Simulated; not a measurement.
**Knight shifts in TiB**

Wanted: spin susceptibility and spin part of the Knight shift of TiB, from the response to a Zeeman field.

Calculated with an electronic-structure code; DFT, PBE, plane-wave PAW, default files (PAW set soft_2), collinear spin, scalar-relativistic.

The database entry behind the starting cell is an old determination (1949), so it need not match the best structure at ambient conditions.

**1. The starting structure**

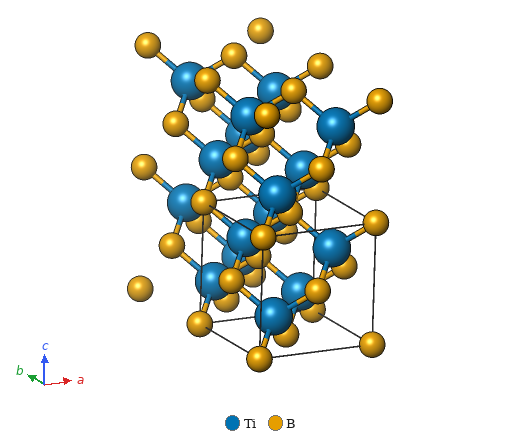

The starting structure, seen slightly off an axis (titanium blue, boron orange). 1×2×2 cells are drawn. This picture shows the conventional cell, with its axes. Bonds to atoms that aren't drawn are left out. Some periodic images of atoms are drawn too.

The cell is an entry of the Crystallography Open Database; it need not be the form that is stable at ambient conditions.

**2. The crystal in a Zeeman field**

A field acting on the spins alone polarises the electrons at the Fermi level, and through exchange the cores. The spin density that this leaves at a nucleus gives the contact field (2μ₀/3) μB ρ_s, and its ratio to B is the isotropic contact shift K; the spin-dipolar anisotropy is not included. The field, 400 T, is far above laboratory fields so that the moment stands clear of numerical noise; it splits the spins by 46 meV, against a smearing of 100 meV. The net moment comes from states near the Fermi level, so the mesh must be dense.

Input file input.yaml:

```yaml
crystal:
  lattice:
    - [0.0, 2.101, 2.101]
    - [2.101, 0.0, 2.101]
    - [2.101, 2.101, 0.0]
  atoms:
    - { symbol: Ti, position: [0.75, 0.75, 0.75] }
    - { symbol: B, position: [0.0, 0.0, 0.0] }
kpoints:
  mp_grid: { grid: [22, 22, 22] }
scf:
  lower_state_search: "off"
  occupations: { method: fermi_dirac, width: 0.1 }
  convergence: { dr2_threshold: 1.0e-10 }
hamiltonian:
  xc: pbe
output:
  efg:
    contact_densities: true
    quadrupole_moments_barn: { Ti: 0.302, B: 0.04059 }
  forces: false
  dos: { de: 0.02 }
  write_density: true
  write_potential: true
  elf: true
  volumetric_format: npy
magnetization:
  spin_polarized: true
  magnetic_field: 400
```

Command:

```bash
$ dft run input.yaml --threads 4 --pin off --max-ram 8192MiB --backend cpu --events-out ev --progress --plain --runs-dir out
```

Numbers of over 12 decimals in the logs are rounded to 6 here.

What it wrote:

```text
[a pick of lines, long numbers rounded; other set-up, energy and force rows are left out]
Functional definition: PBE
Basis set: ecut = 420 eV, 339 PW (Γ)
Symmetry: 24 space group operations
k-points: 328 of 10648 (time reversal used)
SCF iter   1: F=—  HF=-2652.366364 eV  |F-HF|=—  |Δ(HF+E_count)|=         —  Δρ=7.05e-2 (↑7.05e-2 ↓7.00e-2)  dr2=4.14e0  dr2_m=9.98e-5  M=0.021 μB ∫|m|=0.021 μB  β_m=1.00  ethr=3.10e-3  ⟨swp⟩=4.9  Hψ=41358  notcnv=0
preconditioner: auto → none  [metal: Δε(μ)=0.005 eV  Ē_g=22.095 eV  σ=0.100 eV  W_gap=0.01  n_scr=8 (ndim 8)  ℏωp=31.1 eV  f_vac=0.000  D(μ)=0.91/eV (n_scr^D=8)  sad-step TF]
SCF iter   2: F=—  HF=-2651.534783 eV  |F-HF|=—  |Δ(HF+E_count)|=   8.32e-1  Δρ=4.24e-2 (↑4.24e-2 ↓4.21e-2)  dr2=1.49e0  dr2_m=1.60e-5  M=0.027 μB ∫|m|=0.027 μB  β_m=1.00  ethr=3.10e-3  ⟨swp⟩=2.3  Hψ=17544  notcnv=0  defer=406
SCF iter   3: F=—  HF=-2649.920650 eV  |F-HF|=—  |Δ(HF+E_count)|=    1.61e0  Δρ=5.85e-2 (↑5.85e-2 ↓4.69e-2)  dr2=6.75e-2  dr2_m=4.60e-1  M=1.473 μB ∫|m|=1.473 μB  ethr=3.10e-3  ⟨swp⟩=2.1  Hψ=13665  notcnv=0  defer=406
SCF iter   4: F=—  HF=-2650.879274 eV  |F-HF|=—  |Δ(HF+E_count)|=         —  Δρ=4.51e-2 (↑3.45e-2 ↓4.51e-2)  dr2=7.77e-2  dr2_m=2.53e-1  M=0.410 μB ∫|m|=0.412 μB  β_m=0.30  ethr=4.50e-4  ⟨swp⟩=2.3  Hψ=15218  notcnv=0  defer=375
SCF iter   5: F=—  HF=-2650.953807 eV  |F-HF|=—  |Δ(HF+E_count)|=   7.45e-2  Δρ=3.32e-2 (↑2.80e-2 ↓3.32e-2)  dr2=2.27e-2  dr2_m=1.53e-1  M=0.325 μB ∫|m|=0.327 μB  β_m=0.30  ethr=4.50e-4  ⟨swp⟩=2.8  Hψ=13338  notcnv=0  defer=375
SCF iter   6: F=—  HF=-2651.008493 eV  |F-HF|=—  |Δ(HF+E_count)|=   5.47e-2  Δρ=2.33e-2 (↑2.33e-2 ↓2.33e-2)  dr2=7.62e-4  dr2_m=9.21e-2  M=0.260 μB ∫|m|=0.262 μB  β_m=0.30  ethr=1.51e-4  ⟨swp⟩=2.0  Hψ=13915  notcnv=0  defer=373
SCF iter   7: F=—  HF=-2651.041229 eV  |F-HF|=—  |Δ(HF+E_count)|=   3.27e-2  Δρ=1.80e-2 (↑1.80e-2 ↓1.80e-2)  dr2=2.20e-4  dr2_m=5.49e-2  M=0.212 μB ∫|m|=0.213 μB  β_m=0.30  ethr=5.08e-6  ⟨swp⟩=2.2  Hψ=11659  notcnv=0  defer=363
SCF iter   8: F=—  HF=-2651.060863 eV  |F-HF|=—  |Δ(HF+E_count)|=   1.96e-2  Δρ=1.39e-2 (↑1.39e-2 ↓1.39e-2)  dr2=2.04e-6  dr2_m=3.27e-2  M=0.174 μB ∫|m|=0.175 μB  β_m=0.30  ethr=1.47e-6  ⟨swp⟩=2.2  Hψ=12510  notcnv=0  defer=363
SCF iter   9: F=—  HF=-2651.072496 eV  |F-HF|=—  |Δ(HF+E_count)|=   1.16e-2  Δρ=1.07e-2 (↑1.07e-2 ↓1.07e-2)  dr2=4.16e-7  dr2_m=1.96e-2  M=0.144 μB ∫|m|=0.146 μB  β_m=0.64  ethr=1.36e-8  ⟨swp⟩=3.0  Hψ=15560  notcnv=0  defer=362
SCF iter  10: F=—  HF=-2651.091107 eV  |F-HF|=—  |Δ(HF+E_count)|=   1.86e-2  Δρ=6.95e-4 (↑6.95e-4 ↓6.46e-4)  dr2=6.60e-6  dr2_m=7.50e-5  M=0.039 μB ∫|m|=0.039 μB  β_m=0.82  ethr=2.77e-9  ⟨swp⟩=4.3  Hψ=20886  notcnv=0  defer=362
SCF iter  11: F=—  HF=-2651.091152 eV  |F-HF|=—  |Δ(HF+E_count)|=         —  Δρ=8.62e-4 (↑7.39e-4 ↓8.62e-4)  dr2=1.98e-5  dr2_m=1.05e-4  M=0.022 μB ∫|m|=0.022 μB  β_m=0.82  ethr=2.77e-9  ⟨swp⟩=6.2  Hψ=46214  notcnv=0  defer=8
SCF iter  12: F=—  HF=-2651.091243 eV  |F-HF|=—  |Δ(HF+E_count)|=   9.15e-5  Δρ=4.63e-4 (↑4.63e-4 ↓3.39e-4)  dr2=5.06e-5  dr2_m=1.67e-5  M=0.027 μB ∫|m|=0.027 μB  β_m=0.88  ethr=2.77e-9  ⟨swp⟩=3.2  Hψ=21218  notcnv=0  defer=6
SCF iter  13: F=—  HF=-2651.091280 eV  |F-HF|=—  |Δ(HF+E_count)|=   3.66e-5  Δρ=4.49e-4 (↑3.98e-4 ↓4.49e-4)  dr2=1.25e-4  dr2_m=2.74e-6  M=0.029 μB ∫|m|=0.029 μB  β_m=0.67  ethr=2.77e-9  ⟨swp⟩=3.7  Hψ=19455  notcnv=0  defer=6
SCF iter  14: F=—  HF=-2651.091246 eV  |F-HF|=—  |Δ(HF+E_count)|=   3.35e-5  Δρ=2.06e-5 (↑2.00e-5 ↓2.06e-5)  dr2=1.19e-10  dr2_m=6.99e-8  M=0.031 μB ∫|m|=0.031 μB  β_m=0.83  ethr=2.77e-9  ⟨swp⟩=3.4  Hψ=17109  notcnv=0  defer=6
SCF iter  15: F=—  HF=-2651.091246 eV  |F-HF|=—  |Δ(HF+E_count)|=   1.42e-7  Δρ=1.61e-6 (↑1.61e-6 ↓1.14e-6)  dr2=3.69e-10  dr2_m=2.47e-10  M=0.031 μB ∫|m|=0.031 μB  β_m=0.81  ethr=1.00e-12  ⟨swp⟩=5.6  Hψ=35725  notcnv=0
SCF iter  16: F=-2651.091246 eV  HF=-2651.091246 eV  |F-HF|=1.27e-11  |Δ(HF+E_count)|=  3.52e-10  Δρ=4.69e-7 (↑2.88e-7 ↓4.69e-7)  dr2=5.42e-11  dr2_m=1.33e-11  M=0.031 μB ∫|m|=0.031 μB  β_m=0.73  ethr=1.00e-12  ⟨swp⟩=1.0  Hψ=24929  notcnv=0
SCF iter  17: F=-2651.091246 eV  HF=-2651.091246 eV  |F-HF|=1.36e-11  |Δ(HF+E_count)|=  2.27e-12  Δρ=1.79e-7 (↑1.79e-7 ↓1.67e-7)  dr2=1.15e-13  dr2_m=5.09e-12  M=0.031 μB ∫|m|=0.031 μB  β_m=0.86  ethr=1.00e-12  ⟨swp⟩=1.0  Hψ=21459  notcnv=0
SCF iter  18: F=-2651.091246 eV  HF=-2651.091246 eV  |F-HF|=4.55e-13  |Δ(HF+E_count)|=  2.00e-11  Δρ=2.73e-8 (↑2.68e-8 ↓2.73e-8)  dr2=1.27e-15  dr2_m=1.23e-13  M=0.031 μB ∫|m|=0.031 μB  ethr=1.00e-12  ⟨swp⟩=1.0  Hψ=19965  notcnv=0
SCF converged after 18 iterations
Magnetization: 0.0307 μB (7.5153 up, 7.4847 down)
Absolute magnetization: 0.0307 μB (∫|ρ↑−ρ↓|, with the PAW one-centre terms)
Per-site moments (μB) at R_I (Å): [(0.00893407, 0.750552), (0.00724377, 0.750552)]
Free energy (F): -2651.091246 eV
Fermi energy:    15.313898 eV
--- PAW observables at the nuclei: V_zz in 10²¹ V/m², potentials from the cell's mean, atoms counted from 1 ---
  atom   1  Ti V_zz =    -0.000000   η = 0.0000   by run symmetry: forbidden   C_q = -0.0000 MHz
            electrostatic potential = -2535.984574 V   contact ρ = 56793.064399 e/Å³   contact ρ_s (e/Å³): all electrons +0.030626, valence +0.052905
  atom   2  B  V_zz =    +0.000000   η = 0.0000   by run symmetry: forbidden   C_q = +0.0000 MHz
            electrostatic potential = -335.221991 V   contact ρ = 491.675437 e/Å³   contact ρ_s (e/Å³): all electrons +0.000644, valence +0.006360
--- Band table (eV; the first three rows and the last of 656) ---
  k-point 0 ↑: bands = ["-39.5068", "-15.6456", "-15.6456", "-15.6456", "6.3401", "13.3271", "13.3271", "13.3271", "18.5743", "18.5743", "27.5234", "28.0348", "28.0348"]
  k-point 1 ↑: bands = ["-39.5044", "-15.6624", "-15.6480", "-15.6480", "6.3984", "13.3021", "13.3537", "13.3537", "18.5481", "18.5481", "27.5575", "27.9610", "28.0524"]
  k-point 2 ↑: bands = ["-39.4974", "-15.7110", "-15.6550", "-15.6550", "6.5703", "13.2312", "13.4297", "13.4297", "18.4796", "18.4796", "27.3890", "28.0185", "28.0868"]
  k-point 327 ↓: bands = ["-39.2895", "-16.1380", "-16.0634", "-15.9062", "11.1929", "11.8776", "15.2549", "15.4887", "17.5851", "19.1617", "21.2733", "22.7350", "24.4314"]
```

The job ended after 10 s (4 threads of Arm Neoverse V2, shared host; peak memory 0.49 GiB; 38 s of CPU time).

The moment is 0.0307 μB a cell, a spin susceptibility of 21.4 × 10⁻⁶ emu per mole of atoms. With 7.769 T for 1 e/Å³:

```
site  nucleus  contact shift (ppm)  from valence states  rest (mostly cores)
  Ti     47Ti                  595                 1030                 -433
   B      11B                   13                  124                 -111
```

The split depends on the files: semicore shells that they treat as valence count in the first part.

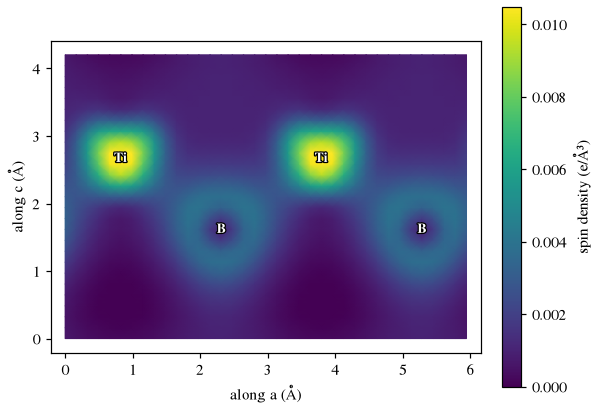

Spin density in the ac plane of a cell with a along [110], b along [-110] and c along [001] of the cube at fractional y = 0.000, with atoms of Ti and B within 0.2 Å of it. The map starts off the cell's origin, so that atoms lie inside it.

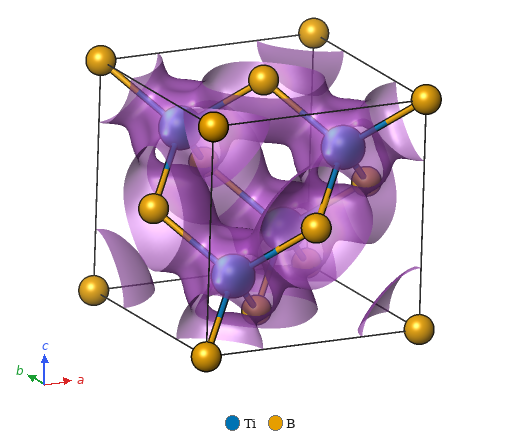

Surface of spin density = 0.0014 e/Å³, which holds about 70 % of the integral of its size. Bonds to atoms that aren't drawn are left out.

**3. Is the response linear?**

The shift is a ratio that holds only while the moment grows in step with the field, so the field is doubled.

Changes to input.yaml since step 2:

```diff
@@ -21,9 +21,4 @@
   forces: false
-  dos: { de: 0.02 }
-  write_density: true
-  write_potential: true
-  elf: true
-  volumetric_format: npy
 magnetization:
   spin_polarized: true
-  magnetic_field: 400
+  magnetic_field: 800
```

What it wrote:

```text
[a pick of lines, long numbers rounded; other set-up, energy and force rows are left out]
[...]
Basis set: ecut = 420 eV, 339 PW (Γ)
[... 1 set-up line as in the run before ...]
k-points: 328 of 10648 (time reversal used)
[...]
SCF converged after 18 iterations
Magnetization: 0.0610 μB (7.5305 up, 7.4695 down)
Absolute magnetization: 0.0610 μB (∫|ρ↑−ρ↓|, with the PAW one-centre terms)
Per-site moments (μB) at R_I (Å): [(0.017755, 0.750552), (0.014401, 0.750552)]
Free energy (F): -2651.092309 eV
Fermi energy:    15.314636 eV
[...]
atom   1  Ti V_zz =    -0.000000   η = 0.0000   by run symmetry: forbidden   C_q = -0.0000 MHz
[...]
atom   2  B  V_zz =    +0.000000   η = 0.0000   by run symmetry: forbidden   C_q = +0.0000 MHz
[...]
```

The job ended after 8.7 s (4 threads; peak memory 0.48 GiB).

The moment goes from 0.0307 to 0.0610 μB, a factor of 1.99, and the shift of Ti from 595 to 590 ppm. The response is linear on all sites, to 3 % of the larger of shift and valence part or 3 ppm; the largest move is -5 ppm, on Ti.

**4. How settled the numbers are**

Each row names what differs in the settings from the first run, the PAW files staying the same unless named (PBE, default files (PAW set soft_2), mesh 22×22×22, fermi dirac smearing of 0.1 eV, cutoff 420 eV, 400 T). Shifts in ppm; times on 4 threads of Arm Neoverse V2, shared host.

```
                      run   time  χ_s (10⁻⁶ emu/mol)   Ti     B
                first run   10 s                21.4  595    13
JTH files, cutoff 1230 eV   32 s                21.3  584    13
     fermi dirac 0.025 eV  8.1 s                33.1  871    20
    r2SCAN, cutoff 500 eV   19 s                23.3  990    29
            mesh 11×11×11    2 s                23.7  162   6.3
                   PBEsol  8.6 s                21.2  547  -2.9
```

**5. Results**

| Item | Value |
| --- | --- |
| 47Ti contact shift | 595 ppm |
| 11B contact shift | 13 ppm |
| spin susceptibility | 21.4 × 10⁻⁶ emu per mole of atoms |

What this shows: The spin part of the Knight shift is 595 ppm on Ti and 13 ppm on B in the first run. For its size, with shifts under 60 ppm counted as 60, Ti moves most with the settings. No row of the table has a finer mesh on this cell, so the value may still hold a sampling error; the coarser mesh 11×11×11 differs by -73 % on Ti. Narrowing the smearing to 0.025 eV on the same mesh changes the shift of Ti by +46 %; a narrower smearing also needs a finer mesh, so this mixes a real change with noise. Another functional changes the shift of Ti by +66 % (r2SCAN, with its higher cutoff) and -8 % (PBEsol). Other files change the shift of Ti by -1.9 % (JTH files, with their own cutoff). Over the rows of this table on the first cell the shift spans 162 to 990 ppm on Ti and -2.9 to 29 ppm on B. On B the runs differ even in sign. On Ti the cores give a negative part that offsets part of the valence part, as is usual where d states carry the induced moment. 1 further run of this session (failed, refused or on trial settings) is not shown. The orbital shift is left out; on d- and f-block metals such as Ti it can be large.

[Logs are printed without paths, hosts, clocks, repeated set-up lines and the standing remarks that a program may print on its own settings, such as how far it seeks lower states.]

[Hosts, paths, dates, database ids (printed as entryN), source tags and the programs' standing remarks are cut or masked in the printed files.]
